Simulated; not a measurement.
## Run report: HfBiH2, single-point calculation

The run: single-point calculation of HfBiH2 (8 atoms in the cell). Method and program: DFT PBE, scalar-relativistic, plane waves, PAW, no spin polarisation.

The structure was made by a generator, so it may or may not be a known phase. Figures and captions count atoms from 1; the log counts them from 0 in places.

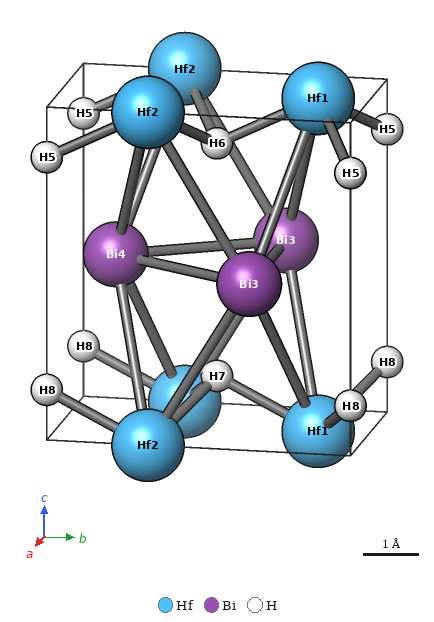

Figure 1. The structure as given in the input (ball-and-stick view of the cell of the calculation, seen slightly off an axis; atoms are numbered from 1 in the order of the input).

### Input file
```yaml
crystal:
  lattice:
    - [1.6378795908, -2.8368906679, 0.0]
    - [-4.9136387723, -2.8368906679, 0.0]
    - [0.0, 0.0, -6.2867729414]
  atoms:
    - { symbol: Hf, position: [0.5, 0.8333333333, 1.0] }
    - { symbol: Hf, position: [0.0, 0.3333333333, 1.0] }
    - { symbol: Bi, position: [0.0, 0.6666666667, 0.5] }
    - { symbol: Bi, position: [0.5, 0.1666666667, 0.5] }
    - { symbol: H, position: [0.0, 1.0, 0.8494881766] }
    - { symbol: H, position: [0.5, 0.5, 0.8494881766] }
    - { symbol: H, position: [0.5, 0.5, 0.1505118234] }
    - { symbol: H, position: [1.0, 0.0, 0.1505118234] }
basis:
  ecutwfc: 420
kpoints:
  mp_grid: { grid: [6, 4, 4] }
hamiltonian:
  xc: pbe
scf:
  occupations: { method: gaussian, width: 0.2 }
  lower_state_search: "off"
output:
  forces: true
  stress: true
  eigenvalues: true
```

Machine: 1 thread of Arm Neoverse V1, 24 GiB of memory available, shared host.

Launch command:
```bash
dft run input.yaml --threads 1 --pin off --max-ram 2560MiB --backend cpu --events-out ev --progress --plain --runs-dir out
```

### What the program printed
```
Engine: dft, aarch64-unknown-linux-gnu
Pseudopotentials: kind: paw
Pseudopotential: Hf, paw, valence charge 26, recommended cutoff 420 eV (normal), Hf.paw
Pseudopotential: Bi, paw, valence charge 15, recommended cutoff 420 eV (normal), Bi.paw
Pseudopotential: H, paw, valence charge 1, recommended cutoff 420 eV (normal), H.paw
Functional definition: PBE
  parameter kappa = 0.804
  parameter beta = 0.06672455060314922
  exchange = pbe_x(kappa = kappa, mu = beta*pi^2/3)
  correlation = pbe_c(beta = beta)
Crystal: 8 atoms, lattice volume = 116.846 Å³
Basis set: ecut = 420 eV, 2289 PW (Γ), exchange–correlation on 48×80×90 points (8 copies of the dense FFT grid, shifted against one another)
Bands: 52, of which v1, the nominal top of the filled ones, is band 43 counted from 1 (42 counted from 0)
Symmetry: 8 space group operations
Space group: P-6m2 (ITA 187), of the structure as read, at distance tolerance 4.9e-5 Å
k-points: 36 of 96 (time reversal used)
Non-local potential: Hf, projectors of the file, l = 0: 3, l = 1: 2, l = 2: 2, l = 3: 3
Non-local potential: Bi, projectors of the file, l = 0: 2, l = 1: 2, l = 2: 2, l = 3: 2
Non-local potential: H, projectors of the file, l = 0: 2, l = 1: 1
PAW form: soft (Blöchl's): semilocal exchange-correlation on the pseudo side does not see the compensation charge
PAW one-centre angular grid: Hf, 590 points (default); XC on 64 Gauss nodes
PAW one-centre angular grid: Bi, 590 points (default); XC on 64 Gauss nodes
PAW one-centre angular grid: H, 110 points (default); XC on 64 Gauss nodes
Initial density: superposition of atomic densities (neutral atoms: chi_scale 0, normalization atom), corrected by the library's trained network
Initial wavefunctions: pseudopotential atomic-orbital guess
Functional: x = pbe(κ = 0.804, μ = 0.2195149727645171), c = pbe(β = 0.06672455060314922)
SCF iter   1: F=—  HF=-56299.171450 eV  |F-HF|=—  |Δ(HF+E_count)|=         —  Δρ=4.96e-3  dr2=1.71e-1  ethr=1.77e-3  ⟨swp⟩=5.7  Hψ=6019  notcnv=0
preconditioner: auto → Kerker (q_TF=auto, 2.592 Å⁻¹)  [metal: Δε(μ)=0.038 eV  Ē_g=15.476 eV  σ=0.200 eV  W_gap=0.11  n_scr=38 (ndim 8)  ℏωp=28.7 eV  f_vac=0.000  D(μ)=5.20/eV (n_scr^D=42)]
SCF iter   2: F=—  HF=-56299.158613 eV  |F-HF|=—  |Δ(HF+E_count)|=   1.28e-2  Δρ=2.83e-3  dr2=5.15e-2  ethr=1.98e-4  ⟨swp⟩=1.0  Hψ=2160  notcnv=0
SCF iter   3: F=—  HF=-56299.153313 eV  |F-HF|=—  |Δ(HF+E_count)|=   5.30e-3  Δρ=8.90e-4  dr2=1.86e-3  ethr=5.99e-5  ⟨swp⟩=2.2  Hψ=2504  notcnv=0
SCF iter   4: F=—  HF=-56299.152005 eV  |F-HF|=—  |Δ(HF+E_count)|=   1.31e-3  Δρ=5.73e-4  dr2=4.19e-4  ethr=2.16e-6  ⟨swp⟩=2.0  Hψ=3350  notcnv=0
SCF iter   5: F=—  HF=-56299.151973 eV  |F-HF|=—  |Δ(HF+E_count)|=   3.18e-5  Δρ=1.23e-4  dr2=2.48e-5  ethr=4.88e-7  ⟨swp⟩=2.9  Hψ=3404  notcnv=0
SCF iter   6: F=—  HF=-56299.151996 eV  |F-HF|=—  |Δ(HF+E_count)|=   2.28e-5  Δρ=4.02e-5  dr2=1.86e-6  ethr=2.88e-8  ⟨swp⟩=2.0  Hψ=3295  notcnv=0
SCF iter   7: F=—  HF=-56299.151996 eV  |F-HF|=—  |Δ(HF+E_count)|=   1.54e-8  Δρ=9.74e-6  dr2=1.29e-7  ethr=2.16e-9  ⟨swp⟩=2.1  Hψ=3336  notcnv=0
SCF iter   8: F=-56299.151996 eV  HF=-56299.151996 eV  |F-HF|=8.42e-9  |Δ(HF+E_count)|=   2.45e-8  Δρ=3.12e-6  dr2=1.05e-8  ethr=1.16e-10  ⟨swp⟩=9.2  Hψ=7735  notcnv=0
SCF 1 converged in 8 iterations: F = -56299.151996 eV  dr2 = 1.05e-8
  greatest PAW one-centre occupation: 0.998 electrons in one spin orbital (limit 2), on the Hf atom at site 1 (counted from 0), in its partial waves of l = 0
```

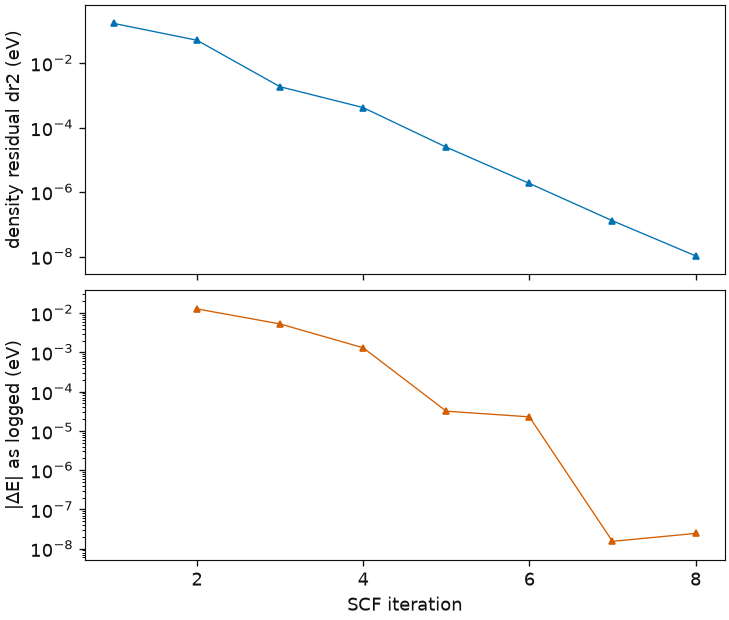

Figure 2. Convergence of the self-consistent field: density residual dr2 and size of the energy change against the SCF iteration. The residual falls at every step.

```
SCF converged after 8 iterations
Free energy (F): -56299.151996 eV
Harris-Foulkes:  -56299.151996 eV  (|F-HF|=8.42e-9)
Internal energy: -56299.043916 eV  (E = F + TS)
E sigma→0 (E₀):  -56299.097956 eV
Entropy (-TS):   -0.108079 eV (-13.510 meV/atom)
Fermi energy:    14.473563 eV
--- Per-component energies (eV) ---
  E_band       = -298.547285
  E_kinetic    = 1502.073073
  E_local      = -15516.011361  (includes V_loc(G=0)·N_el)
  E_nonlocal   = -1364.270343
  E_hartree    = 6833.975504
  E_xc         = -938.454333
  E_vxc        = -867.474314  (∫ρ·V_xc dr)
  E_paw        = -35179.758493  (= ΣΔE_a)
  E_vpaw       = 2279.187311  (= ΣTr[D̂ρ^β])
  E_aug_tail   = -0.005351  (compensation charges beyond the density's cutoff)
  E_ewald      = -11636.592612
  E_smearing   = -0.108079  (= −TS)
  E_closure    = 0.000000  (closes the sum)
  Σ components = -56299.151996   (vs F -56299.151996, Δ=0.00e0)
--- Forces (eV/Å), atoms counted from 1 ---
  atom   1  Hf    -0.01496099    -0.00863773     0.00000000
  atom   2  Hf    -0.01496099    -0.00863773     0.00000000
  atom   3  Bi     0.00864111     0.00498895     0.00000000
  atom   4  Bi     0.00864111     0.00498895     0.00000000
  atom   5  H      0.00315741     0.00182293     0.00229736
  atom   6  H      0.00315741     0.00182293     0.00229736
  atom   7  H      0.00315741     0.00182293    -0.00229736
  atom   8  H      0.00315741     0.00182293    -0.00229736
  max |Σ_I F_I| component: 1.01e-5 eV/Å
--- Stress (GPa, compression-positive) ---
        0.291565      -0.624724       0.000000
       -0.624724       1.012934       0.000000
        0.000000       0.000000      -1.177376
  P = ⅓ Tr σ = 0.0424 GPa (0.424 kbar)
--- Band table (eV; the first three rows and the last of 36) ---
  k-point 0: bands = ["-48.0772", "-48.0509", "-16.9405", "-16.8731", "-16.8666", "-16.5083", "-16.4028", "-16.4013", "-8.7496", "-8.6576", "-8.6571", "-8.6442", "-8.5999", "-8.4961", "-8.4677", "-8.4648", "-8.4314", "-8.3910", "0.9610", "1.8892", "1.9104", "1.9122", "1.9327", "1.9376", "1.9400", "1.9538", "1.9615", "1.9634", "1.9817", "1.9975", "2.0383", "2.0550", "2.0816", "4.4251", "6.3752", "7.6297", "8.5802", "9.6265", "10.0368", "13.7712", "14.0551", "14.8453", "15.3124", "15.3126", "16.1860", "16.2060", "16.5542", "16.8105", "17.6206", "17.6218", "18.8897", "19.6336"]
  k-point 1: bands = ["-48.0772", "-48.0509", "-16.9408", "-16.8731", "-16.8665", "-16.5083", "-16.4028", "-16.4013", "-8.7495", "-8.6576", "-8.6572", "-8.6436", "-8.6005", "-8.4960", "-8.4677", "-8.4647", "-8.4315", "-8.3910", "1.0353", "1.8893", "1.9110", "1.9122", "1.9328", "1.9376", "1.9400", "1.9536", "1.9615", "1.9634", "1.9817", "1.9958", "2.0383", "2.0551", "2.0816", "4.4110", "5.7635", "7.8134", "9.0958", "9.6396", "10.6933", "12.6304", "13.4731", "14.7363", "15.3266", "15.3269", "15.9743", "16.6149", "17.2735", "17.5910", "17.5922", "17.6187", "18.6455", "19.6321"]
  k-point 2: bands = ["-48.0772", "-48.0509", "-16.9411", "-16.8730", "-16.8665", "-16.5083", "-16.4028", "-16.4013", "-8.7495", "-8.6576", "-8.6572", "-8.6431", "-8.6011", "-8.4959", "-8.4677", "-8.4647", "-8.4316", "-8.3910", "1.1160", "1.8895", "1.9116", "1.9121", "1.9328", "1.9376", "1.9400", "1.9534", "1.9615", "1.9634", "1.9817", "1.9936", "2.0383", "2.0551", "2.0816", "4.3969", "5.3325", "8.1505", "8.6187", "11.3526", "11.4105", "11.6749", "11.8333", "14.6025", "15.3412", "15.3415", "15.7270", "17.5612", "17.5624", "17.6162", "17.9483", "18.0452", "18.1387", "19.6289"]
  k-point 35: bands = ["-48.0509", "-48.0509", "-16.8721", "-16.8721", "-16.8665", "-16.8665", "-16.5094", "-16.5094", "-8.7510", "-8.7510", "-8.5989", "-8.5989", "-8.4981", "-8.4981", "-8.4301", "-8.4301", "-8.3912", "-8.3912", "1.9109", "1.9109", "1.9132", "1.9132", "1.9311", "1.9311", "1.9561", "1.9561", "1.9803", "1.9803", "2.0383", "2.0383", "2.0553", "2.0553", "4.3965", "4.3965", "8.1514", "8.1514", "8.6197", "8.6197", "11.4100", "11.4100", "11.8339", "11.8339", "14.6027", "14.6027", "15.7277", "15.7277", "17.6157", "17.6157", "18.0468", "18.0468", "18.1392", "18.1392"]
```

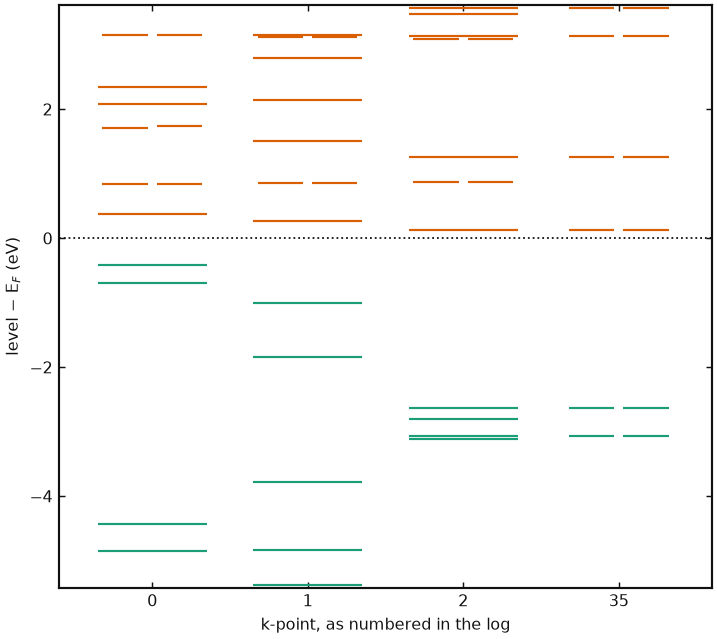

Figure 3. Kohn–Sham levels near the Fermi level (dotted) at the few k-points that the log prints; levels within 0.02 eV of each other stand side by side. The system is metallic on the full mesh.

### Key numbers

- outcome: converged
- space group (tolerance 0.01 Å): P-6m2 (187)
- electrons treated: 86
- free energy: −56299.1520 eV
- Fermi energy: 14.474 eV
- gap on the k-point mesh: none (metallic)
- pressure: 0.04 GPa
- largest force (length of the vector): 0.017 eV/Å
- wall time: 21 s
- peak memory: 0.44 GiB

### Notes

Spin–orbit coupling is left out, which matters for Bi and Hf.
